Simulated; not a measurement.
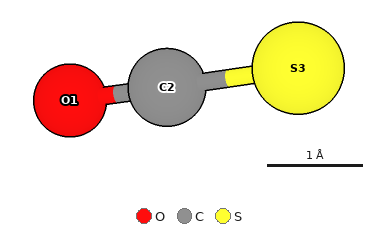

Figure 1. The structure (ball-and-stick view, seen at a tilt; atoms are numbered from 1 in the order of the input). Bond lengths as drawn: C–O 1.15 Å and C–S 1.56 Å.

Single-point calculation, with input and output: COS

- system: COS
- method: RKS wB97M-V/def2-TZVPPD

The input adds 3 ghost centres (basis functions without nuclei or electrons, not drawn) at the places of a partner molecule, so the energy is that in the basis of the pair. The geometry: rigid move from PBE0-D4/def2-TZVP.

### The input
```yaml
crystal:
  periodic: [false, false, false]
  atoms:
    - {symbol: O, position_ang: [0.683912, -1.283457, 2.963533]}
    - {symbol: C, position_ang: [0.127657, -0.277544, 2.903086]}
    - {symbol: S, position_ang: [-0.624554, 1.086400, 2.837332]}
basis:
  gaussian:
    orbitals: "def2-TZVPPD.json"
    ghost_atoms:
      - {symbol: Se, position_ang: [0.180386, -0.540426, -1.952225]}
      - {symbol: H, position_ang: [-1.139949, 0.082880, -1.813373]}
      - {symbol: H, position_ang: [0.840004, 0.761169, -1.802686]}
hamiltonian: {xc: {name: wB97M-V}}
```

Machine: 4 threads of Arm Neoverse N1, 15 GiB of memory available, shared host.

Run as:
```bash
dft run in.yaml --threads 4 --pin off --events-out ev --progress --plain --max-ram 9574MiB
```

### Log
```
Functional definition: wB97M-V
  name "wB97M-V"
  cite "Mardirossian & Head-Gordon, J. Chem. Phys. 144, 214110 (2016) doi:10.1063/1.4952647"
  cite "Becke, J. Chem. Phys. 107, 8554 (1997) doi:10.1063/1.475007"
  cite "Vydrov & Van Voorhis, J. Chem. Phys. 133, 244103 (2010) doi:10.1063/1.3521275"
  # Of w^i u^j: cxij and so on, Table III.
  parameter omega = 0.3/bohr
  parameter cx = 0.15
  parameter cx01 = 1.007
  parameter cx10 = 0.259
  parameter css00 = 0.443
  parameter css04 = -1.437
  parameter css10 = -4.535
  parameter css20 = -3.390
  parameter css43 = 4.278
  parameter cos00 = 1.000
  parameter cos10 = 1.358
  parameter cos20 = 2.924
  parameter cos21 = -8.812
  parameter cos60 = -1.390
  parameter cos61 = 9.142
  parameter b = 6.0
  parameter c = 0.01
  gx(w, u) = 1 - cx + cx01*u + cx10*w
  gss(w, u) = css00 + css04*u^4 + css10*w + css20*w^2 + css43*w^4*u^3
  gos(w, u) = cos00 + cos10*w + (cos20 + cos21*u)*w^2 + (cos60 + cos61*u)*w^6
  exchange = spin_sum(e_x_unif_sr(omega)*gx(b97_w, b97_u_x)) + cx*exact_x_sr(omega) + exact_x_lr(omega)
  correlation = spin_sum(e_c_pw_mod_same_spin*gss(b97_w, b97_u_same))
      + integral(e_c_pw_mod_opposite_spin*gos(b97_w_opposite, b97_u_opposite)) + vv10(b, c)
1195 factors; their error is unknown
277 factors; integrals over basis functions are off by at most 5.5e-5 eV
mean field evaluation 1: about -13917.7579 eV, gradient 3.7e1 eV
mean field evaluation 2: about -13914.7005 eV, gradient 5.8e1 eV
mean field evaluation 4: about -13920.0547 eV, gradient 9.9e-1 eV
mean field evaluation 8: about -13920.0584 eV, gradient 2.0e-2 eV
mean field -13920.07902433 eV, -511.5534687756 hartree, gradient 6.4e-5 eV, S^2 0.000000; 0 other end points of the search recorded, 0 dependent functions left out
reference -13920.07909064 eV, -511.5534712125 hartree; 15, 15 occupied and 204, 204 virtual orbitals, 1195 factors
Total energy: -13920.07909064 eV, -511.5534712125 hartree
```

### Summary

| quantity | value |
| --- | --- |
| outcome | converged |
| total energy | −13920.0791 eV |
| SCF solution under orbital rotations | stable |
| wall time | 8 s (CPU time 29 s) |
| peak memory | 0.5 GiB |
